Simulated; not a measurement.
## Single-point calculation, with input and output: C6O3S3W

- system: C6O3S3W (fac-W(CS)3(CO)3)
- method: RKS PBE-QIDH (frozen core)/def2-TZVP

The geometry comes from this level: PBE-D4/def2-SVP.

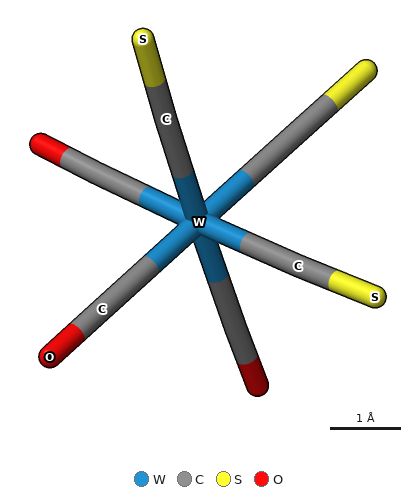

**Figure 1.** The structure as given in the input (stick view, seen at a tilt). Sticks mark near contacts.

## Input file
```yaml
crystal:
  periodic: [false, false, false]
  atoms:
    - {symbol: W, position_ang: [-0.039657, -0.040032, -0.039998]}
    - {symbol: C, position_ang: [-0.037045, -0.030498, 1.997240]}
    - {symbol: S, position_ang: [-0.009881, 0.003625, 3.559007]}
    - {symbol: C, position_ang: [-0.013010, -0.016768, -2.153127]}
    - {symbol: O, position_ang: [0.019635, 0.015465, -3.308340]}
    - {symbol: C, position_ang: [1.997372, -0.020220, -0.018220]}
    - {symbol: S, position_ang: [3.558543, 0.022370, 0.025664]}
    - {symbol: C, position_ang: [-2.153053, -0.027148, -0.027079]}
    - {symbol: O, position_ang: [-3.308556, -0.000908, 0.000099]}
    - {symbol: C, position_ang: [-0.031953, 1.997146, -0.025453]}
    - {symbol: S, position_ang: [0.002725, 3.558701, 0.011207]}
    - {symbol: C, position_ang: [-0.010670, -2.153249, -0.024085]}
    - {symbol: O, position_ang: [0.025551, -3.308484, 0.003085]}
basis:
  gaussian: {orbitals: def2-TZVP, initial_orbitals: start.molden}
hamiltonian: {xc: {name: PBE-QIDH}}
scf: {omitted_lower_state_checks: [starts]}
```

Launched with:
```bash
dft run in.yaml --threads 4 --pin off --events-out ev --progress --plain --max-ram 6963MiB
```

## What the program printed
```
Functional definition: PBE-QIDH
  name "PBE-QIDH"
  cite "Brémond, Sancho-García, Pérez-Jiménez & Adamo, J. Chem. Phys. 141, 031101 (2014) doi:10.1063/1.4890314"
  cite "Perdew, Burke & Ernzerhof, Phys. Rev. Lett. 77, 3865 (1996) doi:10.1103/PhysRevLett.77.3865"
  parameter a = 3^(-1/3)
  parameter c = 1/3
  exchange = (1 - a)*pbe_x + a*exact_x
  correlation = (1 - c)*pbe_c + c*(mp2_os + mp2_ss)
these checks for a lower state are left out or cut short: starts
2826 factors; integrals over basis functions are off by at most 1.2e-3 eV
mean field evaluation 1: about -46634.3834 eV, gradient 3.1e1 eV
mean field evaluation 2: about -46635.2848 eV, gradient 1.2e0 eV
mean field evaluation 4: about -46636.1584 eV, gradient 2.4e-2 eV
mean field evaluation 8: about -46636.1585 eV, gradient 2.8e-6 eV
mean field -46636.15854852 eV, -1713.8472155346 hartree, gradient 4.3e-6 eV, S^2 0.000000; 0 other end points of the search recorded, 0 dependent functions left out
24 core orbitals not correlated: weight in the atoms' cores, before any rotation towards them, 1.000 or more for the frozen orbitals, at most 0.000 for the correlated occupied ones
reference -46636.15856438 eV, -1713.8472161173 hartree; 37, 37 occupied and 369, 369 virtual orbitals, 2826 factors
second order -81.79283666 eV of doubles, -0.00000000 eV of singles
Total energy: -46663.42284327 eV, -1714.8491598860 hartree
Checks for a lower state left out: starts
```

## Summary

- outcome: converged
- total energy: −46663.4228 eV
- mean-field energy: −46636.1586 eV
- SCF solution under orbital rotations: stable
- hardware: 4 threads of Arm Neoverse V2, 23 GiB of memory available, shared host
- wall time: 36 s (CPU time 2.3 min)
- peak memory: 2.3 GiB
